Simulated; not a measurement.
# The hydrogen on a lattice site H_C in SiC (P6_3mc) at charge +3

How does the lattice of SiC (P6_3mc) respond to H_C at charge +3, and which states lie at the filling edge? The model is a cell of 108 host atoms with 1 C taken out and 1 H put in.

Main program and level: unnamed code; plane-wave PAW DFT, r2SCAN; relaxation and single points of a defect supercell at fixed charge in a uniform background.

## (1) The starting structure

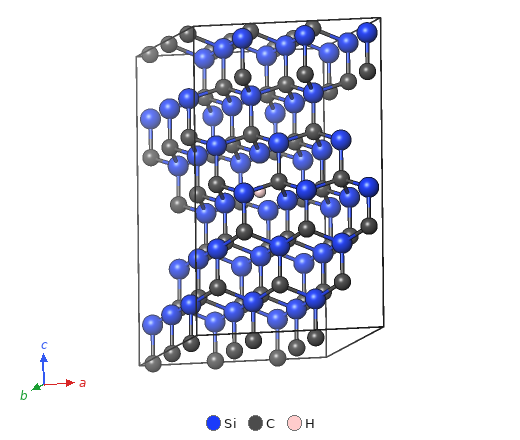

The cell as given, slightly off an axis (silicon blue, carbon dark grey, hydrogen pink). Bonds to atoms that aren't drawn are left out. Some periodic images of atoms are drawn too.

The cell holds 108 atoms: 54 Si, 53 C and 1 H. Its edges and angles: a = 9.236 Å, b = 9.236 Å, c = 15.108 Å, α = 90.0°, β = 90.0°, γ = 120.0°. It derives from SiC (space group P6_3mc). Nearest the centre at fractional (0.556, 0.444, 0.542): H59 at 0.00 Å, Si89 at 1.89 Å, Si53 at 1.89 Å, Si101 at 1.89 Å, Si51 at 1.89 Å, C23 at 3.08 Å, C47 at 3.08 Å, C11 at 3.08 Å. The cell carries charge +3.

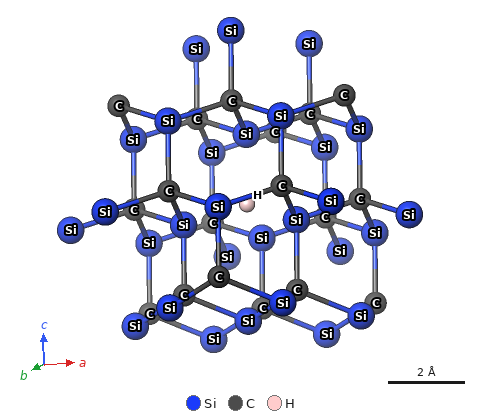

The atoms within 5 Å of the centre.

Screening for the image-charge correction: ε∞ = (7.09, 7.09, 7.35), ε0 = (10.43, 10.43, 10.95), computed on the host (DFPT, PBEsol, on the r2SCAN cell), and a cell off the functional's own equilibrium shifts the ionic part.

The cell's shortest repeat is 9.2 Å.

## (2) Geometry, r2SCAN

Random displacements of about 0.05 Å break the site symmetry at the start, so that the relaxation can reach a distorted minimum if there is one. Forces are taken at one point at (¼, ¼, ¼). The cell holds 3 electrons fewer than the neutral one, with a uniform background that keeps it neutral on the whole.

qp3.relax/input.yaml

```yaml
crystal:
  lattice:
    - [9.23599493, 0.0, 0.0]
    - [-4.61799746, 7.99860624, 0.0]
    - [0.0, 0.0, 15.1078644]
  atoms:
    - { symbol: Si, position: [0.11111111, 0.22222222, 0.8329854] }
    - { symbol: Si, position: [0.22222222, 0.11111111, 0.3329854] }
    - { symbol: Si, position: [0.22222222, 0.11111111, 0.66650102] }
[... 1 atom line left out ...]
    - { symbol: Si, position: [0.0, 0.0, 0.49972248] }
[... 3 atom lines left out ...]
    - { symbol: C, position: [0.11111111, 0.22222222, 0.70799668] }
[... 1 atom line left out ...]
    - { symbol: C, position: [0.22222222, 0.11111111, 0.54152848] }
[... 2 atom lines left out ...]
    - { symbol: Si, position: [0.22222222, 0.44444444, 0.3329854] }
    - { symbol: Si, position: [0.22222222, 0.44444444, 0.66650102] }
[... 1 atom line left out ...]
    - { symbol: Si, position: [0.0, 0.33333333, 0.49972248] }
[... 5 atom lines left out ...]
    - { symbol: C, position: [0.22222222, 0.44444444, 0.54152848] }
[... 5 atom lines left out ...]
    - { symbol: Si, position: [0.0, 0.66666667, 0.49972248] }
[... 2 atom lines left out ...]
    - { symbol: C, position: [0.0, 0.66666667, 0.37436694] }
[... 4 atom lines left out ...]
    - { symbol: Si, position: [0.44444444, 0.22222222, 0.8329854] }
    - { symbol: Si, position: [0.55555556, 0.11111111, 0.3329854] }
    - { symbol: Si, position: [0.55555556, 0.11111111, 0.66650102] }
[... 1 atom line left out ...]
    - { symbol: Si, position: [0.33333333, 0.0, 0.49972248] }
[... 2 atom lines left out ...]
    - { symbol: C, position: [0.33333333, 0.0, 0.37436694] }
    - { symbol: C, position: [0.44444444, 0.22222222, 0.70799668] }
[... 1 atom line left out ...]
    - { symbol: C, position: [0.55555556, 0.11111111, 0.54152848] }
[... 1 atom line left out ...]
    - { symbol: Si, position: [0.44444444, 0.55555556, 0.8329854] }
    - { symbol: Si, position: [0.55555556, 0.44444444, 0.3329854] }
    - { symbol: Si, position: [0.55555556, 0.44444444, 0.66650102] }
[... 1 atom line left out ...]
    - { symbol: Si, position: [0.33333333, 0.33333333, 0.49972248] }
[... 2 atom lines left out ...]
    - { symbol: C, position: [0.33333333, 0.33333333, 0.37436694] }
    - { symbol: C, position: [0.44444444, 0.55555556, 0.70799668] }
[... 1 atom line left out ...]
    - { symbol: H, position: [0.55555556, 0.44444444, 0.54152848] }
[... 2 atom lines left out ...]
    - { symbol: Si, position: [0.55555556, 0.77777778, 0.3329854] }
    - { symbol: Si, position: [0.55555556, 0.77777778, 0.66650102] }
[... 1 atom line left out ...]
    - { symbol: Si, position: [0.33333333, 0.66666667, 0.49972248] }
[... 2 atom lines left out ...]
    - { symbol: C, position: [0.33333333, 0.66666667, 0.37436694] }
[... 2 atom lines left out ...]
    - { symbol: C, position: [0.55555556, 0.77777778, 0.54152848] }
[... 5 atom lines left out ...]
    - { symbol: Si, position: [0.66666667, 0.0, 0.49972248] }
[... 3 atom lines left out ...]
    - { symbol: C, position: [0.77777778, 0.22222222, 0.70799668] }
[... 3 atom lines left out ...]
    - { symbol: Si, position: [0.77777778, 0.55555556, 0.8329854] }
    - { symbol: Si, position: [0.88888889, 0.44444444, 0.3329854] }
    - { symbol: Si, position: [0.88888889, 0.44444444, 0.66650102] }
[... 1 atom line left out ...]
    - { symbol: Si, position: [0.66666667, 0.33333333, 0.49972248] }
[... 2 atom lines left out ...]
    - { symbol: C, position: [0.66666667, 0.33333333, 0.37436694] }
    - { symbol: C, position: [0.77777778, 0.55555556, 0.70799668] }
[... 1 atom line left out ...]
    - { symbol: C, position: [0.88888889, 0.44444444, 0.54152848] }
[... 2 atom lines left out ...]
    - { symbol: Si, position: [0.88888889, 0.77777778, 0.3329854] }
    - { symbol: Si, position: [0.88888889, 0.77777778, 0.66650102] }
[... 1 atom line left out ...]
    - { symbol: Si, position: [0.66666667, 0.66666667, 0.49972248] }
[... 2 atom lines left out ...]
    - { symbol: C, position: [0.66666667, 0.66666667, 0.37436694] }
    - { symbol: C, position: [0.77777778, 0.88888889, 0.70799668] }
[... 1 atom line left out ...]
    - { symbol: C, position: [0.88888889, 0.77777778, 0.54152848] }
    - { symbol: C, position: [0.77777778, 0.88888889, 0.04152848] }
  host:
    repeats: [3, 3, 1]
    atoms:
      - { symbol: Si, position: [0.33333333, 0.66666667, 0.8329854] }
      - { symbol: Si, position: [0.66666667, 0.33333333, 0.3329854] }
      # ... 10 more atoms of the perfect host
total_charge: 3
basis:
  ecutwfc: 500
  xc_grid: 2
hamiltonian:
  xc: r2scan
  pseudopotentials: { kind: paw, paw: { folder: soft_1 } }
kpoints:
  mp_grid: { grid: [1, 1, 1], shift: [0.25, 0.25, 0.25] }
scf:
  occupations: { method: fixed }
  max_iter: 100
output:
  forces: true
  charged_corrections:
    epsilon: [7.09, 7.09, 7.35]
    static_epsilon: [10.43, 10.43, 10.95]
    defect_position: [0.555556, 0.444444, 0.541528]
relax:
  f_tol: 0.02
  max_steps: 80
  random_displacement: { amplitude: 0.05, seed: 4021 }
checkpoint:
  write: "../qp3.relax.run"
  compress: false
  write_wavefunctions: true
  write_every: 100000
```

Started as:

```
dft run input.yaml --threads 4 --pin off --max-ram 15073MiB --backend cpu --events-out ev --progress --plain --runs-dir out
```

Numbers of over 12 decimals in the logs are rounded to 6 here.

What it wrote:

```text
[... repeated set-up lines and file paths are left out, and long positions are rounded to six places ...]
Engine: dft, aarch64-unknown-linux-gnu
Pseudopotentials: kind: paw
Pseudopotential: Si, paw, valence charge 4, recommended cutoff 500 eV (meta_gga), soft_1/Si.paw
Pseudopotential: C, paw, valence charge 4, recommended cutoff 500 eV (meta_gga), soft_1/C.paw
Pseudopotential: H, paw, valence charge 1, recommended cutoff 500 eV (meta_gga), soft_1/H.paw
Functional definition: r2SCAN
  parameter k0 = 0.174
  parameter k1 = 0.065
  parameter a1 = 4.9479
  exchange = r2scan_x(k0 = k0, k1 = k1, a1 = a1)
  correlation = r2scan_c
Crystal: 108 atoms, lattice volume = 1116.095 Å³
Basis set: ecut = 500 eV, 28399 PW (Γ), exchange–correlation on 144×144×240 points (8 copies of the dense FFT grid, shifted against one another)
Bands: 321, of which v1, the nominal top of the filled ones, is band 213 counted from 1 (212 counted from 0)
Symmetry: 1 space group operations
k-points: 1
Non-local potential: Si, projectors of the file, l = 0: 2, l = 1: 2, l = 2: 1
Non-local potential: C, projectors of the file, l = 0: 2, l = 1: 2, l = 2: 1
Non-local potential: H, projectors of the file, l = 0: 2, l = 1: 1
PAW form: soft (Blöchl's): semilocal exchange-correlation on the pseudo side does not see the compensation charge
PAW frozen core: Si, regenerated for the run's functional (the file was generated under x = pbe(κ = 0.804, μ = 0.219515), c = pbe(β = 0.066725))
PAW frozen core: C, regenerated for the run's functional (the file was generated under x = pbe(κ = 0.804, μ = 0.219515), c = pbe(β = 0.066725))
PAW one-centre angular grid: Si, 302 points (default); XC on 160 Gauss nodes
PAW one-centre angular grid: C, 302 points (default); XC on 219 of its mesh's 2255 points in the sphere
PAW one-centre angular grid: H, 302 points (default); XC on 160 Gauss nodes
Initial density: superposition of atomic densities (chi_scale 0.1, normalization cell, long waves kept (reshape's long-wave potential 0.14 eV rms))
Initial wavefunctions: pseudopotential atomic-orbital guess
Functional: x = r2scan, c = r2scan; τ floored in thin density (d = 2e-4 eV/Å³)
SCF iter   1: F=—  HF=-47986.022108 eV  |F-HF|=—  |Δ(HF+E_count)|=         —  Δρ=1.36e-1  dr2=2.70e2  dr2_τ=2.76e1  ethr=3.10e-3  ⟨swp⟩=5.0  Hψ=1103  notcnv=0  defer=105
preconditioner: auto → Resta (q_TF=auto, 2.324 Å⁻¹)  ε∞=3.8  [insulator: Δε(μ)=3.140 eV  Ē_g=13.604 eV  n_scr=244 (ndim 8)  ℏωp=22.9 eV  f_vac=0.000  ε∞_Penn≈3.8]
SCF iter   2: F=—  HF=-47918.865073 eV  |F-HF|=—  |Δ(HF+E_count)|=    6.72e1  Δρ=4.84e-2  dr2=2.42e1  dr2_τ=3.17e0  ethr=3.10e-3  ⟨swp⟩=4.0  Hψ=672  notcnv=0  defer=106
SCF iter   3: F=—  HF=-47920.643099 eV  |F-HF|=—  |Δ(HF+E_count)|=    1.78e0  Δρ=1.95e-2  dr2=2.85e0  dr2_τ=8.38e-2  ethr=3.10e-3  ⟨swp⟩=3.0  Hψ=493  notcnv=0  defer=105
SCF iter   4: F=—  HF=-47921.235426 eV  |F-HF|=—  |Δ(HF+E_count)|=   5.92e-1  Δρ=2.51e-3  dr2=1.82e-1  dr2_τ=7.65e-3  ethr=6.69e-4  ⟨swp⟩=3.0  Hψ=544  notcnv=0  defer=106
SCF iter   5: F=—  HF=-47921.248495 eV  |F-HF|=—  |Δ(HF+E_count)|=   1.31e-2  Δρ=2.04e-3  dr2=4.31e-1  dr2_τ=2.31e-3  ethr=4.27e-5  ⟨swp⟩=3.0  Hψ=385  notcnv=0  defer=106
SCF iter   6: F=—  HF=-47921.230060 eV  |F-HF|=—  |Δ(HF+E_count)|=   1.84e-2  Δρ=8.43e-4  dr2=6.57e-2  dr2_τ=4.24e-4  ethr=4.27e-5  ⟨swp⟩=3.0  Hψ=342  notcnv=0  defer=106
SCF iter   7: F=—  HF=-47921.224837 eV  |F-HF|=—  |Δ(HF+E_count)|=   5.22e-3  Δρ=2.37e-4  dr2=3.39e-3  dr2_τ=1.77e-5  ethr=1.54e-5  ⟨swp⟩=3.0  Hψ=224  notcnv=0  defer=106
SCF iter   8: F=—  HF=-47921.224162 eV  |F-HF|=—  |Δ(HF+E_count)|=   6.76e-4  Δρ=7.02e-5  dr2=1.24e-4  dr2_τ=6.01e-6  ethr=7.96e-7  ⟨swp⟩=3.0  Hψ=483  notcnv=0  defer=106
SCF iter   9: F=—  HF=-47921.224151 eV  |F-HF|=—  |Δ(HF+E_count)|=   1.02e-5  Δρ=2.30e-5  dr2=2.83e-5  dr2_τ=4.25e-7  ethr=2.91e-8  ⟨swp⟩=2.0  Hψ=422  notcnv=0  defer=106
SCF iter  10: F=-47921.224148 eV  HF=-47921.224150 eV  |F-HF|=2.28e-6  |Δ(HF+E_count)|=   1.50e-6  Δρ=7.70e-6  dr2=2.73e-6  dr2_τ=5.78e-8  ethr=2.35e-9  ⟨swp⟩=4.0  Hψ=871  notcnv=0
SCF 1 converged in 10 iterations: F = -47921.224148 eV  dr2 = 2.73e-6
  greatest PAW one-centre occupation: 0.673 electrons in one spin orbital (limit 2), on the C atom at site 70 (counted from 0), in its partial waves of l = 0
relax step   1: F+E_penalty+E_count = -47921.22414761 eV  Δ(F+E_penalty+E_count) = +0.000e0 eV  max|allowed force component| = 3.219e0 eV/Å  Δτ_max = 0.0000 Å  (10 SCF iters, dr2 threshold 1.00e-5 eV, accepted)
[... the SCF cycles and remarks between the steps are left out from here to the last step ...]
relax step   2: F+E_penalty+E_count = -47925.60779212 eV  Δ(F+E_penalty+E_count) = -4.384e0 eV  max|allowed force component| = 1.845e0 eV/Å  Δτ_max = 0.1956 Å  (6 SCF iters, dr2 threshold 1.00e-4 eV, accepted)
relax step   3: F+E_penalty+E_count = -47926.81199311 eV  Δ(F+E_penalty+E_count) = -1.204e0 eV  max|allowed force component| = 3.848e-1 eV/Å  Δτ_max = 0.0857 Å  (6 SCF iters, dr2 threshold 1.00e-4 eV, accepted)
relax step   4: F+E_penalty+E_count = -47926.87522701 eV  Δ(F+E_penalty+E_count) = -6.323e-2 eV  max|allowed force component| = 2.740e-1 eV/Å  Δτ_max = 0.0637 Å  (5 SCF iters, dr2 threshold 9.26e-6 eV, accepted)
relax step   5: F+E_penalty+E_count = -47926.89159114 eV  Δ(F+E_penalty+E_count) = -1.636e-2 eV  max|allowed force component| = 1.916e-1 eV/Å  Δτ_max = 0.0766 Å  (5 SCF iters, dr2 threshold 4.69e-6 eV, accepted)
relax step   6: F+E_penalty+E_count = -47926.91505641 eV  Δ(F+E_penalty+E_count) = -2.347e-2 eV  max|allowed force component| = 2.468e-1 eV/Å  Δτ_max = 0.1957 Å  (5 SCF iters, dr2 threshold 1.80e-5 eV, accepted)
relax step   7: F+E_penalty+E_count = -47926.93523158 eV  Δ(F+E_penalty+E_count) = -2.018e-2 eV  max|allowed force component| = 2.334e-1 eV/Å  Δτ_max = 0.0653 Å  (4 SCF iters, dr2 threshold 2.98e-5 eV, accepted)
relax step   8: F+E_penalty+E_count = -47926.95120938 eV  Δ(F+E_penalty+E_count) = -1.598e-2 eV  max|allowed force component| = 1.170e-1 eV/Å  Δτ_max = 0.1077 Å  (4 SCF iters, dr2 threshold 4.87e-5 eV, accepted)
relax step   9: F+E_penalty+E_count = -47926.95316547 eV  Δ(F+E_penalty+E_count) = -1.956e-3 eV  max|allowed force component| = 1.009e-1 eV/Å  Δτ_max = 0.0452 Å  (5 SCF iters, dr2 threshold 3.44e-6 eV, accepted)
relax step  10: F+E_penalty+E_count = -47926.95670956 eV  Δ(F+E_penalty+E_count) = -3.544e-3 eV  max|allowed force component| = 2.114e-2 eV/Å  Δτ_max = 0.0303 Å  (4 SCF iters, dr2 threshold 2.56e-6 eV, accepted)
relax step  11: F+E_penalty+E_count = -47926.95683571 eV  Δ(F+E_penalty+E_count) = -1.262e-4 eV  max|allowed force component| = 2.270e-2 eV/Å  Δτ_max = 0.0144 Å  (5 SCF iters, accepted)
SCF iter   1: F=—  HF=-47926.957438 eV  |F-HF|=—  |Δ(HF+E_count)|=         —  Δρ=1.54e-4  dr2=2.90e-4  dr2_τ=1.67e-5  ethr=6.08e-7  ⟨swp⟩=5.0  Hψ=612  notcnv=0  defer=106
SCF iter   2: F=—  HF=-47926.957395 eV  |F-HF|=—  |Δ(HF+E_count)|=   4.30e-5  Δρ=8.29e-5  dr2=7.16e-5  dr2_τ=4.60e-7  ethr=6.81e-8  ⟨swp⟩=2.0  Hψ=330  notcnv=0  defer=102
SCF iter   3: F=—  HF=-47926.956944 eV  |F-HF|=—  |Δ(HF+E_count)|=   4.51e-4  Δρ=8.76e-6  dr2=8.91e-7  dr2_τ=6.56e-8  ethr=1.68e-8  ⟨swp⟩=2.0  Hψ=328  notcnv=0  defer=100
SCF iter   4: F=-47926.956944 eV  HF=-47926.956944 eV  |F-HF|=2.28e-9  |Δ(HF+E_count)|=   2.58e-7  Δρ=2.80e-6  dr2=9.73e-8  dr2_τ=8.45e-9  ethr=2.35e-11  ⟨swp⟩=5.0  Hψ=1124  notcnv=0
SCF 12 converged in 4 iterations: F = -47926.956944 eV  dr2 = 9.73e-8
relax step  12: F+E_penalty+E_count = -47926.95694449 eV  Δ(F+E_penalty+E_count) = -1.088e-4 eV  max|allowed force component| = 5.702e-3 eV/Å  Δτ_max = 0.0076 Å  (4 SCF iters, accepted)
NSCF: frozen V_eff on 1 k-points
the band table was solved once a step of the walk had ended and its energy, with any forces and stress, was formed, with the checks that follow a solve (1688 applications of the Hamiltonian). They found nothing against the state; [...]
iter 1 solved again at ethr=2.29e-11 eV; its pass at ethr=3.10e-3 eV (dr2=9.74e-8 eV) is discarded
SCF iter   1: F=—  HF=-47926.956944 eV  |F-HF|=—  |Δ(HF+E_count)|=         —  Δρ=2.80e-6  dr2=9.73e-8  dr2_τ=8.44e-9  ethr=2.29e-11  ⟨swp⟩=1.0  Hψ=894  notcnv=0
SCF iter   2: F=-47926.956945 eV  HF=-47926.956945 eV  |F-HF|=1.48e-8  |Δ(HF+E_count)|=   1.50e-8  Δρ=1.54e-6  dr2=2.58e-8  dr2_τ=7.40e-10  ethr=2.28e-11  ⟨swp⟩=3.0  Hψ=751  notcnv=0
SCF 13 converged in 2 iterations: F = -47926.956945 eV  dr2 = 2.58e-8
NSCF: frozen V_eff on 1 k-points
the band table was solved once a step of the walk had ended and its energy, with any forces and stress, was formed, with the checks that follow a solve (1035 applications of the Hamiltonian). They found nothing against the state; [...]
SCF converged after 2 iterations
Free energy (F): -47926.956945 eV
Harris-Foulkes:  -47926.956945 eV  (|F-HF|=1.48e-8)
Internal energy: -47926.956945 eV  (E = F + TS)
E sigma→0 (E₀):  -47926.956945 eV
Fermi energy:    9.118430 eV
--- Per-component energies (eV) ---
  E_band       = 1311.576037
  E_kinetic    = 7083.192640
  E_local      = -5286.566011  (includes V_loc(G=0)·N_el)
  E_nonlocal   = 2349.390502
  E_hartree    = 1816.844104
  E_xc         = -5407.263182
  E_vxc        = -6264.286749  (∫ρ·V_xc dr)
  E_paw        = -33370.530290  (= ΣΔE_a)
  E_vpaw       = -494.846060  (= ΣTr[D̂ρ^β])
  E_aug_tail   = 0.000727  (compensation charges beyond the density's cutoff)
  E_vtau       = 291.003302  (kinetic-family band-sum trace: ∫τ·v_τ [+ j·A + Jᵃ·Aᵃ] dr)
  E_ewald      = -15106.585031
  E_core_change = -5.440403  (= ΣΔE_core)
  E_smearing   = -0.000000  (= −TS)
  E_closure    = -0.000000  (closes the sum)
  E_deformation_potential = 53.998266  (in the stress; not in F)
  Σ components = -47926.956945   (vs F -47926.956945, Δ=0.00e0)
--- Forces (eV/Å), atoms counted from 1 ---
  atom   1  Si    -0.00036031    -0.00019604    -0.00036062
  atom   2  Si     0.00079830    -0.00161295    -0.00102256
  [... 8 atoms left out ...]
  atom  11  C      0.00160485     0.00165892    -0.00004018
  [... 11 atoms left out ...]
  atom  23  C      0.00128830    -0.00009279    -0.00005868
  [... 23 atoms left out ...]
  atom  47  C     -0.00177223     0.00147538    -0.00038502
  [... 3 atoms left out ...]
  atom  51  Si    -0.00018194     0.00122579    -0.00003833
  [... 1 atom left out ...]
  atom  53  Si    -0.00302092    -0.00127151    -0.00119317
  [... 5 atoms left out ...]
  atom  59  H     -0.00004871     0.00159325    -0.00040236
  [... 11 atoms left out ...]
  atom  71  C     -0.00078394     0.00202167    -0.00013103
  [... 17 atoms left out ...]
  atom  89  Si     0.00461504    -0.00255324    -0.00186065
  [... 11 atoms left out ...]
  atom 101  Si     0.00132509    -0.00566962     0.00155825
  [... 5 atoms left out ...]
  atom 107  C      0.00063458     0.00189737    -0.00078328
  [... 1 atom left out ...]
  max |Σ_I F_I| component: 4.19e-2 eV/Å
--- Charged-cell corrections in eV (Makov–Payne, q = +3.000 e, ε = [10.430, 10.430, 10.950]) ---
  F (periodic)     = -47926.956945  (uncorrected; the corrections below are reported, never added to it)
  E_corr1          = +1.498704  (monopole, q²α_M/2ε̄L, of the cell on which ε is isotropic)
  F Makov-Payne    = -47925.458240  (F + E_corr1; no measured alignment; for a localised charge, not one spread in a band: unchecked)
  no potential alignment in this run, which stands beside a crystal: run the host's input off dft write-host-input, and read the two finished runs by dft place-levels (neither reads a slab, a wire or a sheet, whose cell leaves a vacuum)
--- Band table (eV) ---
  k-point 0: bands = ["-6.6095", "-6.1971", "-6.1398", "-6.0591", [... 313 left out ...] "18.0045", "18.0409", "18.0826", "18.1108"]
--- Relaxed structure (12 steps of the walk, 12 accepted, 0 SCFs on fresh bases) ---
  F+E_penalty+E_count = -47926.95694449 eV   max|allowed force component| = 5.702e-3 eV/Å
  atoms:
    - { symbol: Si, position: [0.111282, 0.221588, 0.834231] }
    - { symbol: Si, position: [0.221473, 0.108421, 0.330729] }
    [... 8 atoms left out ...]
    - { symbol: C, position: [0.223430, 0.111250, 0.542206] }
    [... 11 atoms left out ...]
    - { symbol: C, position: [0.224939, 0.446911, 0.542395] }
    [... 23 atoms left out ...]
    - { symbol: C, position: [0.554108, 0.111760, 0.542246] }
    [... 3 atoms left out ...]
    - { symbol: Si, position: [0.556719, 0.444053, 0.688763] }
    [... 1 atom left out ...]
    - { symbol: Si, position: [0.297676, 0.315443, 0.492277] }
    [... 5 atoms left out ...]
    - { symbol: H, position: [0.575340, 0.426945, 0.531811] }
    [... 11 atoms left out ...]
    - { symbol: C, position: [0.554070, 0.776107, 0.542351] }
    [... 17 atoms left out ...]
    - { symbol: Si, position: [0.674765, 0.326347, 0.495901] }
    [... 11 atoms left out ...]
    - { symbol: Si, position: [0.685172, 0.702762, 0.492315] }
    [... 5 atoms left out ...]
    - { symbol: C, position: [0.889543, 0.777336, 0.542212] }
    [... 1 atom left out ...]
```

The job ended after 4.5 min (4 threads of Arm Neoverse V2, shared host; peak memory 2.9 GiB; 17 min of CPU time).

(Part 1 of 2 ends here.)

[Logs are printed without paths, hosts, clocks, repeated set-up lines and the standing remarks that a program may print on its own settings, such as how far it seeks lower states.]

[Hosts, paths, dates, database ids (printed as entryN), source tags and the programs' standing remarks are cut or masked in the printed files.]

[A defect's name tells the site on which it was built; relaxed atoms can leave that site.]

[For some hosts the program warned that the k-mesh of the response run may be too coarse for force constants and the static dielectric constant; such warnings are not shown here.]
